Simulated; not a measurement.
## AlPt (Pm-3m): phonon inputs changed

Wanted: the effect of changed and faulty phonon settings on AlPt (Pm-3m).

Program: an electronic-structure code. Level of theory: DFT LDA, scalar-relativistic, plane waves, PAW. Results are calculated unless marked as measured.

## 1. The starting structure

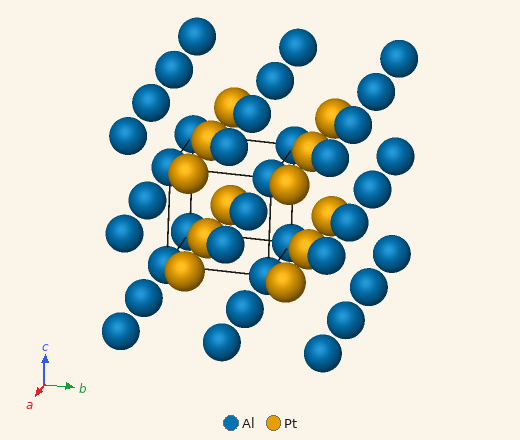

Start, viewed slightly off an axis; aluminium blue, platinum orange. 3×2×2 cells are drawn. Some periodic images of atoms are drawn too.

## 2. Zone-centre response

The cell comes from relaxations at this level that are not shown. The zone centre comes first: it holds the modes that light can see, as far as symmetry allows. No field response is asked, since the mesh shows no gap.

Contents of input.yaml:

```yaml
crystal:
  lattice:
    - [3.038675417, 0.0, 0.0]
    - [0.0, 3.038675417, 0.0]
    - [0.0, 0.0, 3.038675417]
  atoms:
    - { symbol: Al, position: [0.0, 0.0, 0.0] }
    - { symbol: Pt, position: [0.5, 0.5, 0.5] }
kpoints:
  mp_grid: { grid: [16, 16, 16] }
hamiltonian:
  xc: lda
scf:
  occupations: { method: methfessel_paxton, width: 0.2 }
output:
  eigenvalues: true
phonons:
  method: dfpt
```

Started as:

```
$ dft run input.yaml --threads 4 --pin off --max-ram 7168MiB --backend cpu --events-out ev --progress --plain --runs-dir out
```

Numbers of over 12 decimals in the logs are rounded to 6 here.

Log:

```text
Engine: dft, aarch64-unknown-linux-gnu
Pseudopotentials: kind: paw
Pseudopotential: Al, paw, valence charge 3, recommended cutoff 420 eV (normal), Al.paw
Pseudopotential: Pt, paw, valence charge 18, recommended cutoff 420 eV (normal), Pt.paw
Functional definition: SPW92
  exchange = slater_x
  correlation = pw_c
Crystal: 2 atoms, lattice volume = 28.058 Å³
Basis set: ecut = 420 eV, 515 PW (Γ), exchange–correlation on 48×48×48 points (8 copies of the dense FFT grid, shifted against one another)
Bands: 15, of which v1, the nominal top of the filled ones, is band 11 counted from 1 (10 counted from 0)
Symmetry: 48 space group operations
k-points: 405 of 4096 (irreducible under 8 space group operations, time reversal used)
Non-local potential: Al, projectors of the file, l = 0: 2, l = 1: 2, l = 2: 1
Non-local potential: Pt, projectors of the file, l = 0: 3, l = 1: 2, l = 2: 2, l = 3: 1
PAW form: soft (Blöchl's): semilocal exchange-correlation on the pseudo side does not see the compensation charge
PAW frozen core: Al, regenerated for the run's functional, and the local potential with it (the file was generated under x = pbe(κ = 0.804, μ = 0.219515), c = pbe(β = 0.066725))
PAW frozen core: Pt, regenerated for the run's functional, and the local potential with it (the file was generated under x = pbe(κ = 0.804, μ = 0.219515), c = pbe(β = 0.066725))
PAW one-centre angular grid: Al, 110 points (default); XC on 64 Gauss nodes
PAW one-centre angular grid: Pt, 590 points (default); XC on 64 Gauss nodes
Initial density: superposition of atomic densities (neutral atoms: chi_scale 0, normalization atom), corrected by the library's trained network
Initial wavefunctions: pseudopotential atomic-orbital guess
Functional: x = slater, c = lda
SCF iter   1: F=—  HF=-12759.771465 eV  |F-HF|=—  |Δ(HF+E_count)|=         —  Δρ=4.15e-3  dr2=1.69e-3  ethr=1.77e-3  ⟨swp⟩=4.9  Hψ=28541  notcnv=0
preconditioner: auto → none  [metal: Δε(μ)=0.076 eV  Ē_g=10.677 eV  σ=0.200 eV  W_gap=0.31  n_scr=6 (ndim 8)  ℏωp=25.3 eV  f_vac=0.000  D(μ)=0.54/eV (n_scr^D=0)  sad-step TF]
SCF iter   2: F=—  HF=-12759.772149 eV  |F-HF|=—  |Δ(HF+E_count)|=   6.85e-4  S|Δr|=    0.00e0  Δρ=2.44e-3  dr2=8.13e-4  ethr=8.04e-6  ⟨swp⟩=2.1  Hψ=11522  notcnv=0
SCF iter   3: F=—  HF=-12759.772040 eV  |F-HF|=—  |Δ(HF+E_count)|=   1.09e-4  S|Δr|=    0.00e0  Δρ=3.56e-4  dr2=1.82e-5  ethr=3.87e-6  ⟨swp⟩=2.2  Hψ=10252  notcnv=0
SCF iter   4: F=—  HF=-12759.772035 eV  |F-HF|=—  |Δ(HF+E_count)|=   5.78e-6  S|Δr|=    0.00e0  Δρ=8.83e-5  dr2=2.64e-6  ethr=8.67e-8  ⟨swp⟩=2.0  Hψ=10250  notcnv=0
SCF iter   5: F=—  HF=-12759.772032 eV  |F-HF|=—  |Δ(HF+E_count)|=   2.31e-6  S|Δr|=    0.00e0  Δρ=3.87e-5  dr2=4.71e-7  ethr=1.26e-8  ⟨swp⟩=1.2  Hψ=6384  notcnv=0
SCF iter   6: F=—  HF=-12759.772034 eV  |F-HF|=—  |Δ(HF+E_count)|=   1.38e-6  S|Δr|=    0.00e0  Δρ=9.83e-6  dr2=2.34e-8  ethr=2.24e-9  ⟨swp⟩=2.4  Hψ=8076  notcnv=0
SCF iter   7: F=—  HF=-12759.772034 eV  |F-HF|=—  |Δ(HF+E_count)|=   6.31e-9  S|Δr|=    0.00e0  Δρ=6.82e-7  dr2=1.28e-10  ethr=1.12e-10  ⟨swp⟩=2.6  Hψ=9660  notcnv=0
SCF iter   8: F=-12759.772034 eV  HF=-12759.772034 eV  |F-HF|=3.64e-12  |Δ(HF+E_count)|=  1.27e-11  S|Δr|=    0.00e0  Δρ=4.91e-8  dr2=3.68e-13  ethr=1.00e-12  ⟨swp⟩=5.7  Hψ=24555  notcnv=0
SCF 1 converged in 8 iterations: F = -12759.772034 eV  dr2 = 3.68e-13
  greatest PAW one-centre occupation: 1.000 electrons in one spin orbital (limit 2), on the Pt atom at site 1 (counted from 0), in its partial waves of l = 0
DFPT response loops at Γ: preconditioner auto → Kerker (q_TF=auto, 2.600 Å⁻¹) (partly filled bands, converged f_vac=0.000); β = 1.00, the filter's whole step (`scf.mixing.beta` (0.50) is not read by the response loops under this deck's `scf.mixing.preconditioner`; to damp them name `kerker` or `kerker_dos`, under which they read `scf.mixing.beta`, and type it under 1.00, their step now; both keys bind the ground state too); Broyden in place of MSR1
SCF converged after 8 iterations
Stability not checked: this state was not tested for a lower state beside it, because cold or Methfessel-Paxton smearing, or corrected tetrahedra, fill the levels in a way that the test cannot read (fill_not_monotonic; see scf.lower_state_search)
Free energy (F): -12759.772034 eV
Harris-Foulkes:  -12759.772034 eV  (|F-HF|=3.64e-12)
Internal energy: -12759.773382 eV  (E = F + TS)
E sigma→0 (E₀):  -12759.772371 eV
Entropy (-TS):   0.001348 eV (0.674 meV/atom)
Fermi energy:    17.756039 eV
--- Per-component energies (eV) ---
  E_band       = -207.208869
  E_kinetic    = 667.761835
  E_local      = -2097.700049  (includes V_loc(G=0)·N_el)
  E_nonlocal   = 216.614147
  E_hartree    = 820.946221
  E_xc         = -302.617212
  E_vxc        = -335.842115  (∫ρ·V_xc dr)
  E_paw        = -9621.434885  (= ΣΔE_a)
  E_vpaw       = -299.935271  (= ΣTr[D̂ρ^β])
  E_aug_tail   = 0.000171  (compensation charges beyond the density's cutoff)
  E_ewald      = -2443.863196
  E_core_change = 0.519586  (= ΣΔE_core)
  E_smearing   = 0.001348  (= −TS)
  E_closure    = 0.000000  (closes the sum)
  Σ components = -12759.772034   (vs F -12759.772034, Δ=0.00e0)
--- Band table (eV; the first three rows and the last of 405) ---
  k-point 0: bands = [... 7 lower, 14.9765, 14.9765, 14.9765, 21.6592, 21.6592, 21.6592, 26.9771, 26.9771]
  k-point 1: bands = [... 7 lower, 14.8989, 14.8989, 14.9845, 21.2109, 21.7974, 21.7974, 26.8220, 27.2045]
  k-point 2: bands = [... 7 lower, 14.6905, 14.6905, 15.0074, 20.2161, 22.1872, 22.1872, 26.4043, 27.4335]
  k-point 404: bands = [... 7 lower, 16.3925, 16.3925, 18.4422, 19.4728, 19.4728, 19.4728, 22.8210, 24.0962]
--- Phonons (Γ-DFPT): 2 representative perturbations + reference, on 405 of 4096 k-points (Σ response iterations 7) ---
  k mesh reduced under 8 symmetry operations, with k and −k counted as one. Each operation leaves every solved perturbation unchanged. A smaller set is not used because it would not reduce the number of displacements times k-points to solve
  ASR residual: 4.532e-5 → 0.000e0 eV/Å²; symmetrization residual: 1.222e-6 eV/Å²
  ASR residual per site (eV/Å²): 3.17e-6 4.53e-5
  Γ frequencies (cm⁻¹): 0.00 0.00 0.00 225.83 225.83 225.83
  non-analytic LO–TO correction: not included (Born effective charges unavailable; polar crystals: no LO–TO splitting at Γ)
```

Run time: 19 s. Hardware: 4 threads of Arm Neoverse N1, shared host; peak memory 0.84 GiB; 71 s of CPU time.

The column dr2 measures how far the density is from self-consistency, as an energy; F and HF (Harris–Foulkes) agree once it is small.

This step gave:

```
volume per atom                                         : 14.03 Å³
gap on the k-mesh                                       : 0 eV
sum-rule residual before enforcement                    : 4.53e-5 eV/Å²
point group                                             : m-3m
highest optical mode at the zone centre (no LO-TO term) : 225.8 cm⁻¹
lowest optical zone-centre mode                         : 225.8 cm⁻¹
```

Patterns of degenerate modes are one choice out of their space. Modes at Γ, with each element's share of the kinetic energy:

```tsv
mode	frequency (cm⁻¹)	symmetry	Al %	Pt %
1	0.0	acoustic	12	88
2	0.0	acoustic	12	88
3	0.0	acoustic	12	88
4	225.8	T1u	88	12
5	225.8	T1u	88	12
6	225.8	T1u	88	12
```

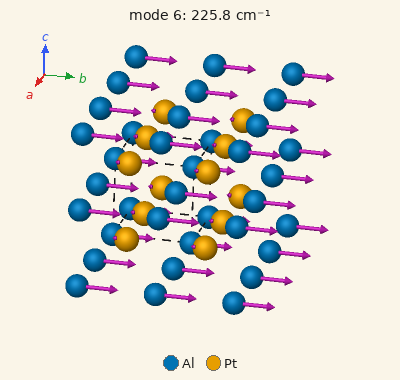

Displacement patterns of mode 6 at Γ; arrows are exaggerated. 3×2×2 cells are drawn. Some periodic images of atoms are drawn too.

Before it was imposed, the acoustic sum rule was missed by 4.5e-5 eV/Å². Small misses are needed for a sound result but don't prove that mesh and cutoff are converged. The lowest optical mode is real, 226 cm⁻¹.

## 3. The dispersion

Stability and thermal properties need the whole zone. Linear response on a 4×4×4 q mesh gives force constants as far as a supercell of that size would.

input.yaml: that of step 2 with these lines changed.

```diff
@@ -18 +18,8 @@
   method: dfpt
+  qmesh: [4, 4, 4]
+  temperatures: { t_max: 1000, t_step: 50 }
+  qpath:
+    path:
+      - [[0.0, 0.0, 0.0], [0.0, 0.5, 0.0], [0.5, 0.5, 0.0], [0.0, 0.0, 0.0], [0.5, 0.5, 0.5], [0.0, 0.5, 0.0]]
+      - [[0.5, 0.5, 0.5], [0.5, 0.5, 0.0]]
+    npoints: 10
```

Log:

```text
[...]
Crystal: 2 atoms, lattice volume = 28.058 Å³
Basis set: ecut = 420 eV, 515 PW (Γ), exchange–correlation on 48×48×48 points (8 copies of the dense FFT grid, shifted against one another)
Bands: 15, of which v1, the nominal top of the filled ones, is band 11 counted from 1 (10 counted from 0)
Symmetry: 48 space group operations
k-points: 165 of 4096
[...]
SCF iter   1: F=—  HF=-12759.771459 eV  |F-HF|=—  |Δ(HF+E_count)|=         —  Δρ=4.15e-3  dr2=1.69e-3  ethr=1.77e-3  ⟨swp⟩=4.9  Hψ=11700  notcnv=0
[...]
SCF iter   8: F=-12759.772034 eV  HF=-12759.772034 eV  |F-HF|=1.82e-12  |Δ(HF+E_count)|=  1.09e-11  S|Δr|=    0.00e0  Δρ=4.97e-8  dr2=3.78e-13  ethr=1.00e-12  ⟨swp⟩=5.9  Hψ=10083  notcnv=0
SCF 1 converged in 8 iterations: F = -12759.772034 eV  dr2 = 3.78e-13
[...]
phonons: the bands overlap, so this run is a metal and interpolates without the dipole-dipole term. If the crystal is really an insulator or semiconductor, its LO-TO splitting is missing
NSCF: frozen V_eff on 165 k-points
[...]
DFPT response loops at q = (0, 0, 0) (fractional): preconditioner auto → Kerker (q_TF=auto, 2.600 Å⁻¹) (partly filled bands, converged f_vac=0.000); β = 1.00, the filter's whole step (`scf.mixing.beta` (0.50) is not read by the response loops under this deck's `scf.mixing.preconditioner`; to damp them name `kerker` or `kerker_dos`, under which they read `scf.mixing.beta`, and type it under 1.00, their step now; both keys bind the ground state too); Broyden in place of MSR1
[...]
SCF converged after 8 iterations
[...]
Free energy (F): -12759.772034 eV
[...]
Internal energy: -12759.773382 eV  (E = F + TS)
E sigma→0 (E₀):  -12759.772371 eV
Entropy (-TS):   0.001348 eV (0.674 meV/atom)
Fermi energy:    17.756039 eV
[...]
--- Band table (eV; the first three rows and the last of 165) ---
  k-point 0: bands = [... 7 lower, 14.9765, 14.9765, 14.9765, 21.6592, 21.6592, 21.6592, 26.9771, 26.9771]
  k-point 1: bands = [... 7 lower, 14.8989, 14.8989, 14.9845, 21.2109, 21.7974, 21.7974, 26.8220, 27.2045]
  k-point 2: bands = [... 7 lower, 14.6905, 14.6905, 15.0074, 20.2161, 22.1872, 22.1872, 26.4043, 27.4335]
  k-point 164: bands = [... 7 lower, 16.3925, 16.3925, 18.4422, 19.4728, 19.4728, 19.4728, 22.8210, 24.0962]
--- Phonons (Γ-DFPT): 2 representative perturbations + reference (Σ response iterations 7) ---
  ASR residual: 4.527e-5 → 0.000e0 eV/Å²; symmetrization residual: 1.223e-6 eV/Å²
  ASR residual per site (eV/Å²): 3.38e-6 4.53e-5
  Γ frequencies (cm⁻¹): 0.00 0.00 0.00 225.83 225.83 225.83
--- Phonons (arbitrary-q DFPT): 10 irreducible q on the 4×4×4 mesh ---
  q = [0.0000, 0.0000, 0.0000] (star 1, of the zone-centre solve; hermiticity 5.50e-7, symmetrization 1.36e-12): -0.00 -0.00 0.00 225.83 225.83 225.83
  q = [0.0000, 0.0000, 0.2500] (star 6, 4 solved perturbations in 4032 linear systems a pass and spin channel, the states on 1296 of 4096 k-point pairs; hermiticity 1.13e-7, symmetrization 3.90e-13): 52.54 52.54 78.66 235.97 235.97 299.85
[...]
q = [0.0000, 0.2500, -0.5000] (star 12, 6 solved perturbations on 1296 of 4096 k-point pairs; hermiticity 3.05e-7, symmetrization 1.55e-14): 31.56 52.38 93.21 233.86 270.90 323.98
[...]
sum rule: each row above includes the acoustic sum rule's correction from the zone centre's row sums; it moved no ω² by more than (0.25 cm⁻¹)²
  mesh force constants: q→R imaginary residual 2.95e-18; ASR residual 4.527e-5 → 0.000e0 eV/Å²; symmetrization residual 6.217e-15 eV/Å²
  interpolated dispersion: 62 rows × 6 modes
  density of states and harmonic sums: on the 20×20×20 q-mesh, interpolated from the force constants of a 4×4×4 supercell (no non-analytic term)
  largest difference from the sums on the solved wave vectors: F 6.85e-3 eV, S 1.72e-5 and C_V 1.04e-5 eV/K
  zero-point energy: 0.060441 eV/cell   skipped modes (ω ≤ 0): 34, of them read as no rigid motion or as one in doubt: 31 (1.140e-1 modes/cell left out, lowest -31.83 cm⁻¹)   left out of the sums: 1.91e-2 of the cell's modes: C_V's classical limit lies that fraction below 3 k_B per atom; for a crystal, a wire or a layer, F and S can be off by more, and a phonons.interpolated_qmesh denser along its periods is the remedy for the sampling
```

Elapsed: 10 min, on 4 threads; peak memory 2.4 GiB; 40 min of CPU time.

This step gave:

```yaml
lowest_frequency_on_the_path: -31.83 cm⁻¹
highest_frequency_on_the_path_or_at_a_solved_wavevector: 358.2 cm⁻¹
lowest_mode_on_the_q_mesh_acoustic_modes_at_gamma_apart: -28.58 cm⁻¹
```

Frequencies (cm⁻¹) solved at each irreducible wavevector; negative means imaginary. Frequencies by wavevector, by row:

```tsv
q in reciprocal lattice units	star	mode 1	mode 2	mode 3	mode 4	mode 5	mode 6
0 0 0	1	0	0	0	225.8	225.8	225.8
0 0 0.25	6	52.5	52.5	78.7	236	236	299.9
0 0 -0.5	3	51.4	51.4	119.8	249.5	249.5	358.2
0 0.25 0.25	12	-28.6	59.6	75.2	233.8	262.2	309.6
0 0.25 -0.5	12	31.6	52.4	93.2	233.9	270.9	324
0 -0.5 -0.5	3	41.6	61.2	61.2	218.6	289	289
0.25 0.25 0.25	8	18	18	68.3	267.8	267.8	290.3
0.25 0.25 -0.5	12	5.3	18.7	80.9	257.8	275.4	308.9
0.25 -0.5 -0.5	6	35.1	71.2	71.2	263.4	295.6	295.6
-0.5 -0.5 -0.5	1	77	77	77	301.8	301.8	301.8
```

Symmetry leaves 10 wavevectors to solve. The lowest mode among them, the acoustic zeros apart, lies at q = (0, 0.25, 0.25) and is imaginary, 28.6i cm⁻¹, so the energy falls along it. Between them the interpolated path dips to 32i cm⁻¹.

## 4. Test: three SCF iterations

The change under test: three SCF iterations. The ground state may not be reached. Against the base run the input also has no q mesh.

input.yaml, the sections that differ from step 3:

```yaml
scf:
  occupations: { method: methfessel_paxton, width: 0.2 }
  max_iter: 3
phonons:
  method: dfpt
# crystal, kpoints, hamiltonian, output: as in step 3
```

Log:

```text
Engine: dft, aarch64-unknown-linux-gnu
Pseudopotentials: kind: paw
Pseudopotential: Al, paw, valence charge 3, recommended cutoff 420 eV (normal), Al.paw
Pseudopotential: Pt, paw, valence charge 18, recommended cutoff 420 eV (normal), Pt.paw
Functional definition: SPW92
  exchange = slater_x
  correlation = pw_c
Crystal: 2 atoms, lattice volume = 28.058 Å³
Basis set: ecut = 420 eV, 515 PW (Γ), exchange–correlation on 48×48×48 points (8 copies of the dense FFT grid, shifted against one another)
Bands: 15, of which v1, the nominal top of the filled ones, is band 11 counted from 1 (10 counted from 0)
Symmetry: 48 space group operations
k-points: 405 of 4096 (irreducible under 8 space group operations, time reversal used)
Non-local potential: Al, projectors of the file, l = 0: 2, l = 1: 2, l = 2: 1
Non-local potential: Pt, projectors of the file, l = 0: 3, l = 1: 2, l = 2: 2, l = 3: 1
PAW form: soft (Blöchl's): semilocal exchange-correlation on the pseudo side does not see the compensation charge
PAW frozen core: Al, regenerated for the run's functional, and the local potential with it (the file was generated under x = pbe(κ = 0.804, μ = 0.219515), c = pbe(β = 0.066725))
PAW frozen core: Pt, regenerated for the run's functional, and the local potential with it (the file was generated under x = pbe(κ = 0.804, μ = 0.219515), c = pbe(β = 0.066725))
PAW one-centre angular grid: Al, 110 points (default); XC on 64 Gauss nodes
PAW one-centre angular grid: Pt, 590 points (default); XC on 64 Gauss nodes
Initial density: superposition of atomic densities (neutral atoms: chi_scale 0, normalization atom), corrected by the library's trained network
Initial wavefunctions: pseudopotential atomic-orbital guess
Functional: x = slater, c = lda
SCF iter   1: F=—  HF=-12759.772262 eV  |F-HF|=—  |Δ(HF+E_count)|=         —  Δρ=4.20e-3  dr2=1.72e-3  ethr=1.77e-3  ⟨swp⟩=4.0  Hψ=60505  notcnv=0
preconditioner: auto → none  [metal: Δε(μ)=0.076 eV  Ē_g=10.677 eV  σ=0.200 eV  W_gap=0.31  n_scr=6 (ndim 8)  ℏωp=25.3 eV  f_vac=0.000  D(μ)=0.54/eV (n_scr^D=0)  sad-step TF]
SCF iter   2: F=—  HF=-12759.772151 eV  |F-HF|=—  |Δ(HF+E_count)|=   1.11e-4  S|Δr|=    0.00e0  Δρ=2.41e-3  dr2=8.00e-4  ethr=8.18e-6  ⟨swp⟩=2.0  Hψ=29246  notcnv=0
SCF iter   3: F=—  HF=-12759.772035 eV  |F-HF|=—  |Δ(HF+E_count)|=   1.16e-4  S|Δr|=    0.00e0  Δρ=2.21e-4  dr2=7.30e-6  ethr=3.81e-6  ⟨swp⟩=2.3  Hψ=25354  notcnv=0
Error: did not converge after 3 iterations: dr2 = 7.30e-6 (threshold 1.00e-11), under the density mixer `msr1`, which `scf.mixing.algorithm: auto` chose by the deck's other keys (type `scf.mixing.algorithm: msr1` to keep it); raise `scf.max_iter`, which need not help a stalled SCF, or adjust the mixing (`scf.mixing`) or, under a smearing, its width (`scf.occupations.width`, in either direction: another width is another result); this SCF holds its density and magnetisation to the symmetry operations that it keeps, and cannot end on a state that breaks one of them: if the state sought breaks one, re-run with `crystal.symmetry.detect: [rest of the remark cut]
```

It took 3.5 s on 4 threads; peak memory 0.53 GiB.

No converged result was reached; the numbers in the log don't describe the system.

The fault put into the input: too few SCF iterations.

(Continued in part 2 of 2.)

[Logs are printed without paths, hosts, clocks, repeated set-up lines and the standing remarks that a program may print on its own settings, such as how far it seeks lower states.]

[Hosts, paths, dates, database ids (printed as entryN), source tags and the programs' standing remarks are cut or masked in the printed files.]
